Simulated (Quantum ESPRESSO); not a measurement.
## Monolayer T-ZrS2: surface electronic structure

Aim: the bands that angle-resolved photoemission would see on monolayer T-ZrS2, and the vacuum level.

Main program and level: Quantum ESPRESSO 7.5; DFT, PBEsol, plane waves, ultrasoft GBRV pseudopotentials, scalar-relativistic.

## 1. Set-up

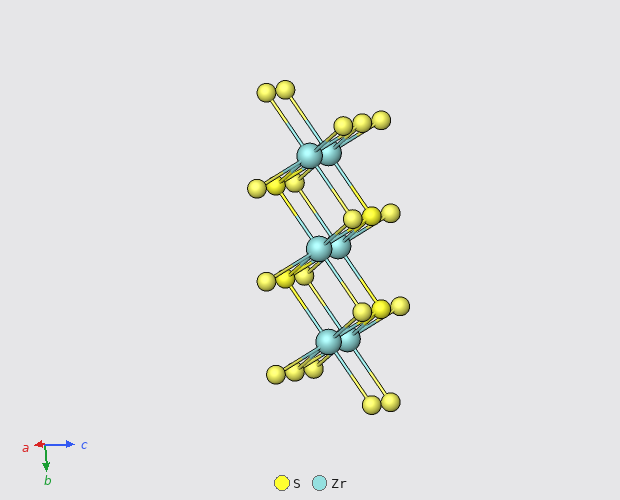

The starting structure, seen from the side, with the c axis across the page (sulfur yellow, zirconium light teal). 1×2×1 cells are drawn. Some periodic images of atoms are drawn too.

The cell holds 3 atoms: 2 S and 1 Zr. Its edges and angles: a = 3.630 Å, b = 3.630 Å, c = 17.916 Å, α = 90.0°, β = 90.0°, γ = 120.0°. It derives from ZrS2. How the cell was made: sheets cut from a layered crystal; 1 sheet; biaxial strain (%): 0. Regions: L1, 1 atom (1 S); L2, 1 atom (1 Zr); L3, 1 atom (1 S). Vacuum lies along c.

## 2. Relaxation

The cut or typed positions aren't at rest, and spectra shift with geometry, so the relaxation comes first. A dispersion term is on.

relax.in reads:

```
&control
  calculation = 'relax'
  prefix = 'pes'
  outdir = './tmp'
  pseudo_dir = './pp'
  tprnfor = .true.
  nstep = 45
  forc_conv_thr = 0.00117
/
&system
  ibrav = 0
  nat = 3
  ntyp = 2
  ecutwfc = 40.0
  ecutrho = 200.0
  occupations = 'smearing'
  nbnd = 20
  smearing = 'fd'
  degauss = 0.00147
  vdw_corr = 'dft-d3'
  dftd3_version = 4
/
&electrons
  conv_thr = 1.8e-08
  mixing_beta = 0.3
  electron_maxstep = 120
  mixing_mode = 'local-TF'
/
&ions
/
ATOMIC_SPECIES
S 32.0600 s_pbesol_v1.4.uspp.F.UPF
Zr 91.2240 zr_pbesol_v1.uspp.F.UPF
CELL_PARAMETERS angstrom
 3.629999041 0.000000000 0.000000000
 -1.814999520 3.143671385 0.000000000
 0.000000000 0.000000000 17.915640000
ATOMIC_POSITIONS crystal
S 0.333333333 0.666666667 0.581371360
Zr 0.000000000 0.000000000 0.500000000
S 0.666666667 0.333333333 0.418628640
K_POINTS automatic
6 6 1 0 0 0
```

On the command line:

```
$ OMP_NUM_THREADS=1 mpirun -n 4 pw.x -nk 4 -in relax.in > relax.out
```

The program printed:

```text
Program PWSCF v.7.5 starts

     This program is part of the open-source Quantum ESPRESSO suite
     for quantum simulation of materials; please cite
         "P. Giannozzi et al., J. Phys.:Condens. Matter 21 395502 (2009);
         "P. Giannozzi et al., J. Phys.:Condens. Matter 29 465901 (2017);
         "P. Giannozzi et al., J. Chem. Phys. 152 154105 (2020);
          URL
     in publications or presentations arising from this work. More details at

     Parallel version (MPI & OpenMP), running on       4 processor cores
     Number of MPI processes:                 4
     Threads/MPI process:                     1

     MPI processes distributed on     1 nodes
     174051 MiB available memory on the printing compute node when the environment starts

     Current dimensions of program PWSCF are:
     Max number of different atomic species (ntypx) = 10
     Max number of k-points (npk) =  40000
     Max angular momentum in pseudopotentials (lmaxx) =  4
     Message from routine setup:
     using ibrav=0 with symmetry is DISCOURAGED, use correct ibrav instead

     K-points division:     npool     =       4
     Subspace diagonalization in iterative solution of the eigenvalue problem:
     a serial algorithm will be used

     G-vector sticks info
     --------------------
     sticks:   dense  smooth     PW     G-vecs:    dense   smooth      PW
     Sum         649     511    151                65961    47111    7749

     Using Slab Decomposition

     bravais-lattice index     =            0
     lattice parameter (alat)  =       6.8597  a.u.
     unit-cell volume          =    1379.6616 (a.u.)^3
     number of atoms/cell      =            3
     number of atomic types    =            2
     number of electrons       =        24.00
     number of Kohn-Sham states=           20
     kinetic-energy cutoff     =      40.0000  Ry
     charge density cutoff     =     200.0000  Ry
     scf convergence threshold =      1.8E-08
     mixing beta               =       0.3000
     number of iterations used =            8  local-TF  mixing
     energy convergence thresh.=      1.0E-04
     force convergence thresh. =      1.2E-03
     Exchange-correlation= SLA  PW   PSX  PSC
                           (   1   4  10   8   0   0   0)
     nstep                     =           45

     celldm(1)=   6.859704  celldm(2)=   0.000000  celldm(3)=   0.000000
     celldm(4)=   0.000000  celldm(5)=   0.000000  celldm(6)=   0.000000

     crystal axes: (cart. coord. in units of alat)
               a(1) = (   1.000000   0.000000   0.000000 )
               a(2) = (  -0.500000   0.866025   0.000000 )
               a(3) = (   0.000000   0.000000   4.935439 )

     reciprocal axes: (cart. coord. in units 2 pi/alat)
               b(1) = (  1.000000  0.577350 -0.000000 )
               b(2) = (  0.000000  1.154701  0.000000 )
               b(3) = (  0.000000 -0.000000  0.202616 )

     PseudoPot. # 1 for S  read from file:
     ./pp/s_pbesol_v1.4.uspp.F.UPF
     Pseudo is Ultrasoft + core correction, Zval =  6.0
     Generated by new atomic code, or converted to UPF format
     Using radial grid of  907 points,  6 beta functions with:
                l(1) =   0
                l(2) =   0
                l(3) =   1
                l(4) =   1
                l(5) =   2
                l(6) =   2
     Q(r) pseudized with  8 coefficients,  rinner =    1.300   1.300   1.300
                                                       1.300   1.300

     PseudoPot. # 2 for Zr read from file:
     ./pp/zr_pbesol_v1.uspp.F.UPF
     Pseudo is Ultrasoft + core correction, Zval = 12.0
     Generated by new atomic code, or converted to UPF format
     Using radial grid of  887 points,  6 beta functions with:
                l(1) =   0
                l(2) =   0
                l(3) =   1
                l(4) =   1
                l(5) =   2
                l(6) =   2
     Q(r) pseudized with  6 coefficients,  rinner =    1.200   1.200   1.200
                                                       1.200   1.200

     atomic species   valence    mass     pseudopotential
     S                 6.00    32.06000     S ( 1.00)
     Zr               12.00    91.22400     Zr( 1.00)

     12 Sym. Ops., with inversion, found

   Cartesian axes

     site n.     atom                  positions (alat units)
         1        S      tau(   1) = (  -0.0000000   0.5773503   2.8693231  )
         2        Zr     tau(   2) = (   0.0000000   0.0000000   2.4677197  )
         3        S      tau(   3) = (   0.5000000   0.2886751   2.0661163  )

     --------------------------------------------
     DFT-D3 Dispersion Correction (3-body terms):
     --------------------------------------------
       Reference C6 values for interpolation:

         atom   Coordination number   C6
         S          0.000           268.01
         S          0.995           261.99
         S          1.990           251.62
         Zr         0.000          3645.44
         Zr         1.935          1137.36
         Zr         3.911           917.38

       Values used:

         atom   Coordination number  R0_AB[au]  C6      C8
         S          3.167            3.128    251.62  12327.26
         Zr         9.505            3.836    917.38 152111.45
         S          3.167            3.128    251.62  12327.26

         Molecular C6 ( Ry / a.u.^6 ) =      3828.54

     number of k points=     7  Fermi-Dirac smearing, width (Ry)=  0.0015
                       cart. coord. in units 2pi/alat
        k(    1) = (   0.0000000   0.0000000   0.0000000), wk =   0.0555556
        k(    2) = (   0.0000000   0.1924501   0.0000000), wk =   0.3333333
        k(    3) = (   0.0000000   0.3849002   0.0000000), wk =   0.3333333
        k(    4) = (   0.0000000  -0.5773503   0.0000000), wk =   0.1666667
        k(    5) = (   0.1666667   0.2886751   0.0000000), wk =   0.3333333
        k(    6) = (   0.1666667   0.4811252   0.0000000), wk =   0.6666667
        k(    7) = (   0.3333333   0.5773503   0.0000000), wk =   0.1111111

     Dense  grid:    65961 G-vectors     FFT dimensions: (  32,  32, 160)

     Smooth grid:    47111 G-vectors     FFT dimensions: (  27,  27, 144)

     Estimated max dynamical RAM per process >     101.39 MB

     Estimated total dynamical RAM >     357.24 MB

     Initial potential from superposition of free atoms

     starting charge      23.9980, renormalised to      24.0000

     negative rho (up, down):  6.071E-02 0.000E+00
     Starting wfcs are   21 randomized atomic wfcs

     total cpu time spent up to now is        2.3 secs

[...]
atom    3 type  1   force =     0.00000000   -0.00000000    0.00310542

     Total force =     0.004392     Total SCF correction =     0.000004
     Energy error            =      5.3E-05 Ry
     Gradient error          =      3.1E-03 Ry/Bohr

     number of scf cycles    =   3
     number of bfgs steps    =   2

     energy             old  =    -147.5399385521 Ry
     energy             new  =    -147.5399914050 Ry

     CASE: energy            _new < energy            _old

     new trust radius        =       0.0101586594 bohr
     new conv_thr            =       0.0000000002 Ry

ATOMIC_POSITIONS (crystal)
S                0.3333333330        0.6666666670        0.5806894100
Zr              -0.0000000000        0.0000000000        0.5000000000
S                0.6666666670        0.3333333330        0.4193105900

     XML data file
     NEW-OLD atomic charge density approx. for the potential

[...]
per-process dynamical memory:    58.1 Mb

     Self-consistent Calculation

[...]
Threshold (ethr) on eigenvalues was too large:
     Diagonalizing with lowered threshold

[...]
total energy              =    -147.54003026 Ry
[...]
iteration #  4     ecut=    40.00 Ry     beta= 0.30
     Davidson diagonalization with overlap
     ethr =  1.91E-09,  avg # of iterations =  2.1

[...]
total cpu time spent up to now is       31.9 secs

     total energy              =    -147.54003028 Ry
     estimated scf accuracy    <       0.00000016 Ry

     iteration #  5     ecut=    40.00 Ry     beta= 0.30
     Davidson diagonalization with overlap
     ethr =  6.85E-10,  avg # of iterations =  2.3

     negative rho (up, down):  6.304E-02 0.000E+00

     total cpu time spent up to now is       32.7 secs

     total energy              =    -147.54003031 Ry
     estimated scf accuracy    <       0.00000004 Ry

     iteration #  6     ecut=    40.00 Ry     beta= 0.30
     Davidson diagonalization with overlap
     ethr =  1.52E-10,  avg # of iterations =  2.0

     negative rho (up, down):  6.304E-02 0.000E+00

     total cpu time spent up to now is       33.5 secs

     total energy              =    -147.54003029 Ry
     estimated scf accuracy    <       0.00000003 Ry

     iteration #  7     ecut=    40.00 Ry     beta= 0.30
     Davidson diagonalization with overlap
     ethr =  1.22E-10,  avg # of iterations =  2.0

     negative rho (up, down):  6.305E-02 0.000E+00

     total cpu time spent up to now is       34.3 secs

     total energy              =    -147.54003029 Ry
     estimated scf accuracy    <       0.00000002 Ry

     iteration #  8     ecut=    40.00 Ry     beta= 0.30
     Davidson diagonalization with overlap
     ethr =  7.80E-11,  avg # of iterations =  2.0

     negative rho (up, down):  6.306E-02 0.000E+00

     total cpu time spent up to now is       35.0 secs

     total energy              =    -147.54003027 Ry
     estimated scf accuracy    <       0.00000002 Ry

     iteration #  9     ecut=    40.00 Ry     beta= 0.30
     Davidson diagonalization with overlap
     ethr =  7.27E-11,  avg # of iterations =  2.0

     negative rho (up, down):  6.306E-02 0.000E+00

     total cpu time spent up to now is       35.8 secs

     total energy              =    -147.54003027 Ry
     estimated scf accuracy    <          1.3E-09 Ry

     iteration # 10     ecut=    40.00 Ry     beta= 0.30
     Davidson diagonalization with overlap
     ethr =  5.33E-12,  avg # of iterations =  2.0

     negative rho (up, down):  6.306E-02 0.000E+00

     total cpu time spent up to now is       36.6 secs

     total energy              =    -147.54003027 Ry
     estimated scf accuracy    <          2.3E-10 Ry

     iteration # 11     ecut=    40.00 Ry     beta= 0.30
     Davidson diagonalization with overlap
     ethr =  9.63E-13,  avg # of iterations =  2.3

     negative rho (up, down):  6.306E-02 0.000E+00

     total cpu time spent up to now is       37.1 secs

     End of self-consistent calculation

          k = 0.0000 0.0000 0.0000 (  5805 PWs)   bands (ev):

[...]
3.3739   3.5939   4.0429   4.3175

          k = 0.0000 0.1925 0.0000 (  5870 PWs)   bands (ev):

[...]
3.2551   4.2524   4.6654   5.0872

          k = 0.0000 0.3849 0.0000 (  5910 PWs)   bands (ev):

[...]
3.4993   4.9321   5.6182   5.9027

          k = 0.0000-0.5774 0.0000 (  5918 PWs)   bands (ev):

   -50.6331 -28.9028 -28.7079 -28.6677 -13.5870 -13.0029  -6.3644  -4.7872
    -4.4302  -4.3031  -3.1587  -2.8912  -0.9055   1.5068   1.8353   3.7784
     4.2884   4.6159   5.2491   6.5354

          k = 0.1667 0.2887 0.0000 (  5893 PWs)   bands (ev):

   -50.6416 -28.7776 -28.7348 -28.6579 -13.7270 -13.3398  -5.3078  -5.0660
    -4.7259  -3.9609  -3.5454  -2.4652   0.1051   0.3930   1.6327   2.6714
     3.2142   5.1387   5.5163   6.0615

          k = 0.1667 0.4811 0.0000 (  5901 PWs)   bands (ev):

   -50.6331 -28.8636 -28.7124 -28.7042 -13.4512 -13.1551  -5.8913  -5.1667
    -4.3458  -4.0718  -3.8164  -3.1087  -0.1058   1.1257   1.6564   3.0390
     4.2834   5.5263   6.0179   6.5549

          k = 0.3333 0.5774 0.0000 (  5889 PWs)   bands (ev):

   -50.6303 -28.8088 -28.8088 -28.7003 -13.2254 -13.2254  -5.3146  -5.3146
    -5.1550  -3.8321  -3.8321  -3.5695   0.4379   1.2341   1.2341   3.4666
     3.4666   6.6757   7.1578   7.1579

     the Fermi energy is    -1.5106 ev

!    total energy              =    -147.54003027 Ry
     estimated scf accuracy    <          1.9E-11 Ry
     smearing contrib. (-TS)   =      -0.00000000 Ry
     internal energy E=F+TS    =    -147.54003027 Ry

     The total energy is F=E-TS. E is the sum of the following terms:
     one-electron contribution =    -626.40172525 Ry
     hartree contribution      =     313.58698099 Ry
     xc contribution           =     -34.39593014 Ry
     ewald contribution        =     199.71407816 Ry
     DFT-D3 Dispersion         =      -0.04343404 Ry

     convergence has been achieved in  11 iterations

     negative rho (up, down):  6.306E-02 0.000E+00

     Forces acting on atoms (cartesian axes, Ry/au):

     atom    1 type  1   force =    -0.00000000    0.00000000   -0.00071415
     atom    2 type  2   force =    -0.00000000    0.00000000    0.00000000
     atom    3 type  1   force =     0.00000000    0.00000000    0.00071415

     Total force =     0.001010     Total SCF correction =     0.000005
     Energy error            =      3.9E-05 Ry
     Gradient error          =      7.1E-04 Ry/Bohr

     bfgs converged in   4 scf cycles and   3 bfgs steps
     (criteria: energy <  1.0E-04 Ry, force <  1.2E-03 Ry/Bohr)

     End of BFGS Geometry Optimization

     Final energy             =    -147.5400302672 Ry

     File ./tmp/pes.bfgs deleted, as requested
Begin final coordinates

ATOMIC_POSITIONS (crystal)
S                0.3333333330        0.6666666670        0.5806894100
Zr              -0.0000000000        0.0000000000        0.5000000000
S                0.6666666670        0.3333333330        0.4193105900
End final coordinates

     XML data file, charge density, pseudopotentials, collected wavefunctions

     Called by init_run:

     Called by electrons:

     Called by c_bands:

     Called by *egterg:

     Called by h_psi:
                                        0.00s GPU  (     388 calls)

     General routines

     Parallel routines

=------------------------------------------------------------------------------=
   JOB DONE.
=------------------------------------------------------------------------------=
Note: The following floating-point exceptions are signalling: IEEE_UNDERFLOW_FLAG IEEE_DENORMAL
Note: The following floating-point exceptions are signalling: IEEE_UNDERFLOW_FLAG IEEE_DENORMAL
Note: The following floating-point exceptions are signalling: IEEE_UNDERFLOW_FLAG IEEE_DENORMAL
Note: The following floating-point exceptions are signalling: IEEE_UNDERFLOW_FLAG IEEE_DENORMAL
```

The job ended after 38 s (4 MPI ranks of Intel Xeon at 2.60GHz (Ice Lake), shared host; 2.5 min of CPU time).

The steps of the relaxation:

| step | energy less that of the first step (eV) | largest force (eV/Å) |
| --- | --- | --- |
| 1 | 0.0000 | 0.1583 |
| 2 | -0.0009 | 0.1208 |
| 3 | -0.0016 | 0.0798 |
| 4 | -0.0022 | 0.0184 |

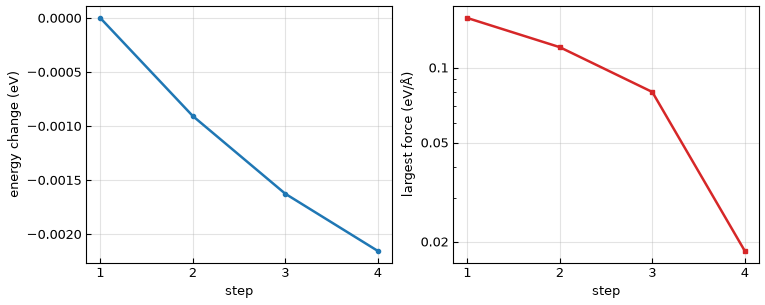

Energy and largest force along the relaxation.

The atoms that moved most (Å):

| atom | dx | dy | dz | length |
| --- | --- | --- | --- | --- |
| S1 | 0.000 | 0.000 | -0.012 | 0.012 |
| S3 | 0.000 | 0.000 | 0.012 | 0.012 |

The relaxed structure:

```xyz
3
Lattice="3.6300 0.0000 0.0000 -1.8150 3.1437 0.0000 0.0000 0.0000 17.9156" Properties=species:S:1:pos:R:3
S     0.0000    2.0958   10.4034
Zr    0.0000    0.0000    8.9578
S     1.8150    1.0479    7.5122
```

A gap read on the k-mesh alone can miss the band edges.

This step gave:

```
free energy       : -2007.3844 eV
Fermi energy      : -1.511 eV
gap on the k-mesh : 1.035 eV
```

The relaxation ends 0.7 meV an atom lower, with a largest force of 0.018 eV/Å.

(Continued in part 2 of 3.)

[Logs are printed without paths, hosts, clocks, repeated set-up lines and the standing remarks that a program may print on its own settings, such as how far it seeks lower states.]

[Hosts, paths, dates, database ids (printed as entryN), source tags and the programs' standing remarks are cut or masked in the printed files.]

[Maps of the electrostatic potential energy from the unnamed code leave out the sawtooth potential of an applied field or a dipole correction, so their vacuum need not be flat; work functions include it.]
